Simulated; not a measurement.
# C3H4O: a spread of methods and bases, part 2 of 2

Gaussian basis; the settings change from run to run. Earlier steps stand in the parts before.

## 6. rPW86-PBE/def2-mTZVP

Options: D4 dispersion, the search for lower states set to full.

Contents of in.yaml:

```yaml
crystal:
  periodic: [false, false, false]
  atoms:
    - {symbol: C, position_ang: [-0.382641, 1.237875, -0.526528]}
    - {symbol: C, position_ang: [0.109404, -0.014151, 0.022358]}
    - {symbol: C, position_ang: [0.513803, -1.048747, 0.473621]}
    - {symbol: O, position_ang: [1.032753, -2.141145, 0.972737]}
    - {symbol: H, position_ang: [-1.122151, 1.061278, -1.311810]}
    - {symbol: H, position_ang: [-0.850415, 1.858817, 0.241830]}
    - {symbol: H, position_ang: [0.434568, 1.813680, -0.968369]}
    - {symbol: H, position_ang: [0.356879, -2.824707, 1.040362]}
basis:
  gaussian: {orbitals: def2-mTZVP}
hamiltonian: {xc: {name: rPW86-PBE}, dispersion: d4}
scf: {lower_state_search: full}
output: {forces: true}
```

Run with:

```
$ dft run in.yaml --threads 2 --pin off --events-out ev --progress --plain --max-ram 4352MiB
```

Output, shortened:

```text
Functional definition: rPW86-PBE
  name "rPW86-PBE"
  cite "Murray, Lee & Langreth, J. Chem. Theory Comput. 5, 2754 (2009) doi:10.1021/ct900365q"
  cite "Perdew, Burke & Ernzerhof, Phys. Rev. Lett. 77, 3865 (1996) doi:10.1103/PhysRevLett.77.3865"
  parent pbe
[...]
880 factors; their error is unknown
[...]
mean field -5233.70226098 eV, -192.3350105601 hartree, gradient 2.2e-5 eV, S^2 0.000000; 0 other end points of the search recorded, 0 dependent functions left out
[...]
reference -5233.70235387 eV, -192.3350139738 hartree; 15, 15 occupied and 78, 78 virtual orbitals, 880 factors
Total energy: -5233.81712944 eV, -192.3392318982 hartree
Atom 0 at    -0.382641     1.237875    -0.526528 Å, force     0.009021    -0.015810     0.011592 eV/Å
Atom 1 at     0.109404    -0.014151     0.022358 Å, force    -0.262645     0.727658    -0.315923 eV/Å
Atom 2 at     0.513803    -1.048747     0.473621 Å, force    -0.007377    -0.117054     0.038918 eV/Å
Atom 3 at     1.032753    -2.141145     0.972737 Å, force     0.807586    -0.305029     0.300812 eV/Å
Atom 4 at    -1.122151     1.061278    -1.311810 Å, force    -0.113941     0.017161    -0.121384 eV/Å
Atom 5 at    -0.850415     1.858817     0.241830 Å, force    -0.081874     0.127876     0.083255 eV/Å
Atom 6 at     0.434568     1.813680    -0.968369 Å, force     0.091704     0.118574    -0.078007 eV/Å
Atom 7 at     0.356879    -2.824707     1.040362 Å, force    -0.442474    -0.553376     0.080737 eV/Å
Dipole moment:    -0.274388    -0.135630    -0.025063 e Å
```

It took 1.9 s on 2 threads of Intel Xeon Platinum 8488C, shared host.

Largest force 0.914 eV/Å, dipole 1.48 D.

## 7. r2SCANh/cc-pVTZ-DK

Options: charge +1, multiplicity 2, D3(BJ) dispersion.

Edit in.yaml of step 6 so:

```diff
@@ -12,5 +12,6 @@
 basis:
-  gaussian: {orbitals: def2-mTZVP}
-hamiltonian: {xc: {name: rPW86-PBE}, dispersion: d4}
-scf: {lower_state_search: full}
+  gaussian: {orbitals: cc-pVTZ-DK}
+total_charge: 1
+magnetization: {spin_polarized: true, initial_magnetization: 1}
+hamiltonian: {xc: {name: r2SCANh}, dispersion: d3bj}
 output: {forces: true}
```

The command is unchanged.

Output, shortened:

```text
Warning: the engine holds no damping parameters fitted to this dispersion correction and functional, so the run takes those fitted to r2scanh beside the three-body term, which d3bj leaves out (hamiltonian.dispersion, under Limitations)
Functional definition: r2SCANh
  name "r2SCANh"
  cite "Bursch, Neugebauer, Ehlert & Grimme, J. Chem. Phys. 156, 134105 (2022) doi:10.1063/5.0086040"
  cite "Furness, Kaplan, Ning, Perdew & Sun, J. Phys. Chem. Lett. 11, 8208 (2020) doi:10.1021/acs.jpclett.0c02405"
  cite "Furness, Kaplan, Ning, Perdew & Sun, J. Phys. Chem. Lett. 11, 9248 (2020) doi:10.1021/acs.jpclett.0c03077"
  parent r2scan
[...]
902 factors; their error is unknown
[...]
mean field -5213.13765143 eV, -191.5792750985 hartree, gradient 1.1e-5 eV, S^2 0.754640; 2 other end points of the search recorded, 0 dependent functions left out
[...]
reference -5213.13766039 eV, -191.5792754279 hartree; 15, 14 occupied and 161, 162 virtual orbitals, 902 factors
Total energy: -5213.16858604 eV, -191.5804119245 hartree
Relativity: scalar
Atom 0 at    -0.382641     1.237875    -0.526528 Å, force     0.625651    -0.766284    -0.316106 eV/Å
Atom 1 at     0.109404    -0.014151     0.022358 Å, force    -1.687900     4.367753    -1.775161 eV/Å
Atom 2 at     0.513803    -1.048747     0.473621 Å, force     2.491017    -5.953904     2.651757 eV/Å
Atom 3 at     1.032753    -2.141145     0.972737 Å, force    -0.900355     3.250293    -1.327142 eV/Å
Atom 4 at    -1.122151     1.061278    -1.311810 Å, force    -0.156647    -0.163690     0.197543 eV/Å
Atom 5 at    -0.850415     1.858817     0.241830 Å, force    -0.069983    -0.090336     0.240579 eV/Å
Atom 6 at     0.434568     1.813680    -0.968369 Å, force     0.091780    -0.049938     0.224873 eV/Å
Atom 7 at     0.356879    -2.824707     1.040362 Å, force    -0.393564    -0.593893     0.103657 eV/Å
Dipole moment:    -0.324983    -0.089878    -0.035991 e Å
```

Run time: 6 s. Hardware: 2 threads of Intel Xeon Platinum 8488C, shared host; peak memory 0.42 GiB.

Largest force 6.978 eV/Å, ⟨S²⟩ 0.755.

## 8. LC-wPBE/aug-cc-pVDZ

Set apart from the defaults: charge -1, multiplicity 2, restricted open-shell orbitals.

Edit in.yaml of step 7 so:

```diff
@@ -12,6 +12,6 @@
 basis:
-  gaussian: {orbitals: cc-pVTZ-DK}
-total_charge: 1
-magnetization: {spin_polarized: true, initial_magnetization: 1}
-hamiltonian: {xc: {name: r2SCANh}, dispersion: d3bj}
+  gaussian: {orbitals: aug-cc-pVDZ}
+total_charge: -1
+magnetization: {spin_polarized: false, initial_magnetization: 1}
+hamiltonian: {xc: {name: LC-wPBE}}
 output: {forces: true}
```

Same command.

Output, shortened:

```text
Functional definition: LC-wPBE
  name "LC-wPBE"
  cite "Vydrov & Scuseria, J. Chem. Phys. 125, 234109 (2006) doi:10.1063/1.2409292"
  cite "Heyd & Scuseria, J. Chem. Phys. 120, 7274 (2004) doi:10.1063/1.1668634"
  cite "Ernzerhof & Perdew, J. Chem. Phys. 109, 3313 (1998) doi:10.1063/1.476928"
  cite "Perdew, Burke & Ernzerhof, Phys. Rev. Lett. 77, 3865 (1996) doi:10.1103/PhysRevLett.77.3865"
  parent pbe
[...]
1113 factors; their error is unknown
658 factors; integrals over basis functions are off by at most 1.2e-5 eV
[...]
mean field -5217.42786227 eV, -191.7369374387 hartree, gradient 1.3e-5 eV, S^2 0.750000; 5 other end points of the search recorded, 0 dependent functions left out
[...]
reference -5217.42786228 eV, -191.7369374390 hartree; 16, 15 occupied and 112, 113 virtual orbitals, 1113 factors
Total energy: -5217.42786228 eV, -191.7369374390 hartree
Atom 0 at    -0.382641     1.237875    -0.526528 Å, force    -0.079817     0.174207    -0.099645 eV/Å
Atom 1 at     0.109404    -0.014151     0.022358 Å, force    -0.064785     0.337827    -0.132327 eV/Å
Atom 2 at     0.513803    -1.048747     0.473621 Å, force     0.330672    -0.690340     0.319545 eV/Å
Atom 3 at     1.032753    -2.141145     0.972737 Å, force     0.509512     0.793699    -0.143239 eV/Å
Atom 4 at    -1.122151     1.061278    -1.311810 Å, force    -0.117836    -0.038503    -0.098636 eV/Å
Atom 5 at    -0.850415     1.858817     0.241830 Å, force    -0.087435     0.095569     0.120171 eV/Å
Atom 6 at     0.434568     1.813680    -0.968369 Å, force     0.130084     0.102000    -0.073803 eV/Å
Atom 7 at     0.356879    -2.824707     1.040362 Å, force    -0.620395    -0.774459     0.107935 eV/Å
Dipole moment:     0.333950     2.788954    -0.853179 e Å
```

Run time: 4.3 s. Hardware: 2 threads of Intel Xeon Platinum 8488C, shared host; peak memory 0.26 GiB.

Largest force 0.998 eV/Å.

## 9. PBE-QIDH/def2-TZVP

Edit in.yaml of step 8 so:

```diff
@@ -12,6 +12,4 @@
 basis:
-  gaussian: {orbitals: aug-cc-pVDZ}
-total_charge: -1
-magnetization: {spin_polarized: false, initial_magnetization: 1}
-hamiltonian: {xc: {name: LC-wPBE}}
+  gaussian: {orbitals: def2-TZVP}
+hamiltonian: {xc: {name: PBE-QIDH}}
 output: {forces: true}
```

The command is unchanged.

Output, shortened:

```text
Functional definition: PBE-QIDH
  name "PBE-QIDH"
  cite "Brémond, Sancho-García, Pérez-Jiménez & Adamo, J. Chem. Phys. 141, 031101 (2014) doi:10.1063/1.4890314"
  cite "Perdew, Burke & Ernzerhof, Phys. Rev. Lett. 77, 3865 (1996) doi:10.1103/PhysRevLett.77.3865"
[...]
995 factors; integrals over basis functions are off by at most 1.0e-3 eV
[...]
mean field -5208.69479801 eV, -191.4160032468 hartree, gradient 6.0e-6 eV, S^2 0.000000; 0 other end points of the search recorded, 0 dependent functions left out
4 core orbitals not correlated: weight in the atoms' cores, before any rotation towards them, 1.000 or more for the frozen orbitals, at most 0.000 for the correlated occupied ones
reference -5208.69480869 eV, -191.4160036392 hartree; 11, 11 occupied and 133, 133 virtual orbitals, 995 factors
second order -21.49304054 eV of doubles, -0.00000000 eV of singles
[...]
Total energy: -5215.85915554 eV, -191.6792885296 hartree
Atom 0 at    -0.382641     1.237875    -0.526528 Å, force    -0.071703     0.197822    -0.092911 eV/Å
Atom 1 at     0.109404    -0.014151     0.022358 Å, force     0.009058    -0.059481     0.026785 eV/Å
Atom 2 at     0.513803    -1.048747     0.473621 Å, force     0.006369    -0.029201     0.011584 eV/Å
Atom 3 at     1.032753    -2.141145     0.972737 Å, force    -0.160167    -0.110050    -0.001804 eV/Å
Atom 4 at    -1.122151     1.061278    -1.311810 Å, force     0.113736     0.009323     0.125565 eV/Å
Atom 5 at    -0.850415     1.858817     0.241830 Å, force     0.075399    -0.112155    -0.106499 eV/Å
Atom 6 at     0.434568     1.813680    -0.968369 Å, force    -0.113725    -0.096335     0.071018 eV/Å
Atom 7 at     0.356879    -2.824707     1.040362 Å, force     0.141033     0.200077    -0.033737 eV/Å
Dipole moment:    -0.296238    -0.129450    -0.031538 e Å
```

Wall time 4.7 s (2 threads of Intel Xeon Platinum 8488C, shared host); peak memory 0.5 GiB.

Largest force 0.247 eV/Å, dipole 1.56 D.

## 10. HF/def2-TZVPP

This run has atoms shaken by 0.03 Å, finite nuclei, relativity set to none.

Contents of in.yaml:

```yaml
crystal:
  periodic: [false, false, false]
  atoms:
    - {symbol: C, position_ang: [-0.367881, 1.246619, -0.609245]}
    - {symbol: C, position_ang: [0.093965, -0.026610, 0.065637]}
    - {symbol: C, position_ang: [0.543380, -1.064080, 0.488978]}
    - {symbol: O, position_ang: [1.031246, -2.121476, 0.996388]}
    - {symbol: H, position_ang: [-1.104533, 0.997102, -1.278913]}
    - {symbol: H, position_ang: [-0.910011, 1.825455, 0.203312]}
    - {symbol: H, position_ang: [0.394773, 1.789304, -0.915986]}
    - {symbol: H, position_ang: [0.341742, -2.814176, 1.021081]}
basis:
  gaussian: {orbitals: def2-TZVPP, nuclear_model: gaussian}
hamiltonian: {xc: {name: HF}, pseudopotentials: {relativity: none}}
```

Launched as before.

Output:

```text
Functional definition: HF
  name "HF"
  cite "Fock, Z. Phys. 61, 126 (1930) doi:10.1007/BF01340294"
  parent pbe
  exchange = exact_x
  correlation = 0
1117 factors; their error is unknown
mean field evaluation 1: about -5188.4720 eV, gradient 3.3e1 eV
mean field evaluation 2: about -5190.6800 eV, gradient 1.3e1 eV
mean field evaluation 4: about -5191.0957 eV, gradient 1.7e0 eV
mean field evaluation 8: about -5191.1032 eV, gradient 5.6e-2 eV
mean field -5191.19312653 eV, -190.7728286829 hartree, gradient 3.2e-5 eV, S^2 0.000000; 0 other end points of the search recorded, 0 dependent functions left out
reference -5191.19312653 eV, -190.7728286829 hartree; 15, 15 occupied and 165, 165 virtual orbitals, 1117 factors
Total energy: -5191.19312653 eV, -190.7728286829 hartree
```

Run time: 0.6 s. Hardware: 2 threads of Intel Xeon Platinum 8488C, shared host.

## 11. All runs side by side

```tsv
level	charge	multiplicity	geometry	functions	energy (eV)	time
PBE/STO-3G	1	2	relaxed	24	-5139.608	0.4 s
wB97M-V/6-31G*	0	1	relaxed	68	-5218.425	2.7 s
B97M-V/aug-cc-pVTZ	0	1	relaxed	276	-5222.246	4 s
wPBEh/pcseg-2	0	3	relaxed	176	-5211.880	13 s
rPW86-PBE/def2-mTZVP	0	1	relaxed	93	-5233.817	1.9 s
r2SCANh/cc-pVTZ-DK	1	2	relaxed	176	-5213.169	6 s
LC-wPBE/aug-cc-pVDZ	-1	2	relaxed	128	-5217.428	4.3 s
PBE-QIDH/def2-TZVP	0	1	relaxed	148	-5215.859	4.7 s
HF/def2-TZVPP	0	1	shaken	180	-5191.193	0.6 s
```

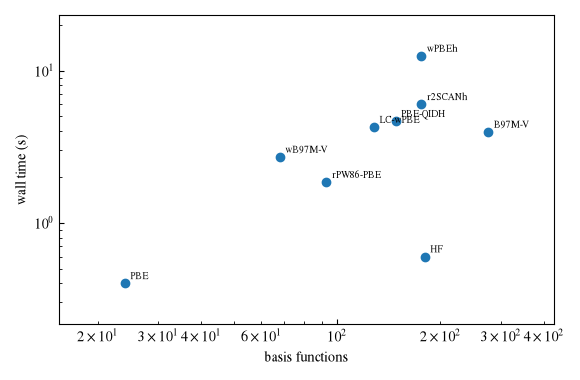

Wall time against the number of basis functions (shared host).

## 12. Summary of results

What follows sums up all 2 parts.

| quantity | value |
| --- | --- |
| runs | 9 |
| quickest | PBE/STO-3G, 0.4 s |
| slowest | wPBEh/pcseg-2, 13 s |
| spread of total energies, same state and geometry | 18.0 eV |
| dipole, same state and geometry | 1.41 to 1.63 D |

wPBEh/pcseg-2 took 31 times as long as PBE/STO-3G. The jobs differ in tasks and options as well as level. The totals spread over 18 eV; they can't be compared across methods or bases. At the PBE0-D4/def2-TZVP geometry and in the same state, runs without warnings or point charges leave forces up to 0.91 eV/Å (rPW86-PBE/def2-mTZVP). At that geometry and state the dipole changes by 16 % between the lowest and highest value.
